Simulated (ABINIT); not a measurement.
# Band structure of LiBH₄

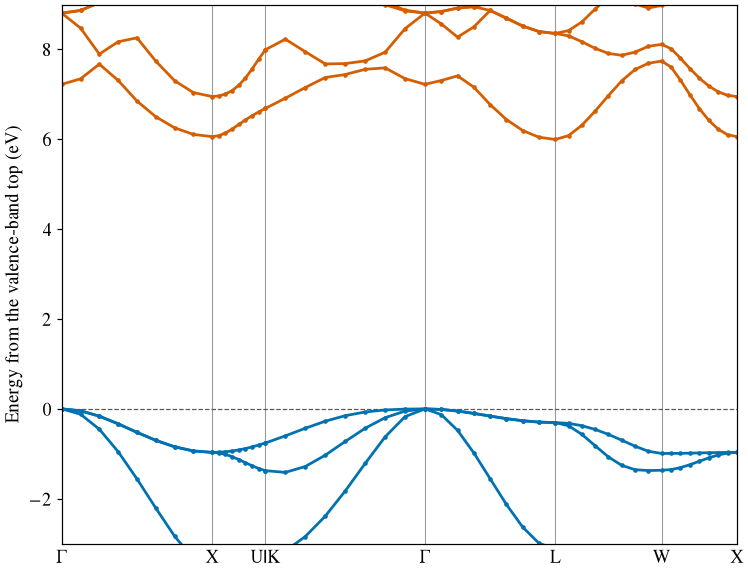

LiBH₄ (space group F4̄3m, No. 216), a = 5.711 Å. The plot shows bands calculated in ABINIT with the PBEsol functional (a plane-wave cutoff of 925 eV). Dots are the computed points. Zero is the top of the valence band.

Along this path the valence-band top lies at Γ and the conduction-band bottom at L. The gap between them is 5.99 eV and indirect; the smallest vertical gap is 6.30 eV, at L. PBEsol as a rule gives too small a gap, so the measured one is probably larger. The run says nothing on whether this crystal structure is the stable one.

| point | highest filled (eV) | lowest empty (eV) | difference (eV) |
| --- | --- | --- | --- |
| Γ | 0.00 | 7.22 | 7.22 |
| X | −0.97 | 6.06 | 7.02 |
| U | −0.76 | 6.68 | 7.44 |
| K | −0.76 | 6.68 | 7.44 |
| L | −0.30 | 5.99 | 6.30 |
| W | −0.99 | 7.74 | 8.73 |

Wall times in the study that this comes from, which may hold more runs than are used here (ABINIT, PBEsol, LiBH4, 6 atoms, cutoff 34 Ha), all on 4 MPI ranks of Arm Neoverse N1, shared host:

| run | k-mesh | wall time |
| --- | --- | --- |
| SCF | 6×6×6 | 13 s |
| bands | – | 15 s |

Each time is that of one step. Some steps read the files of earlier runs, which need not all be listed here.
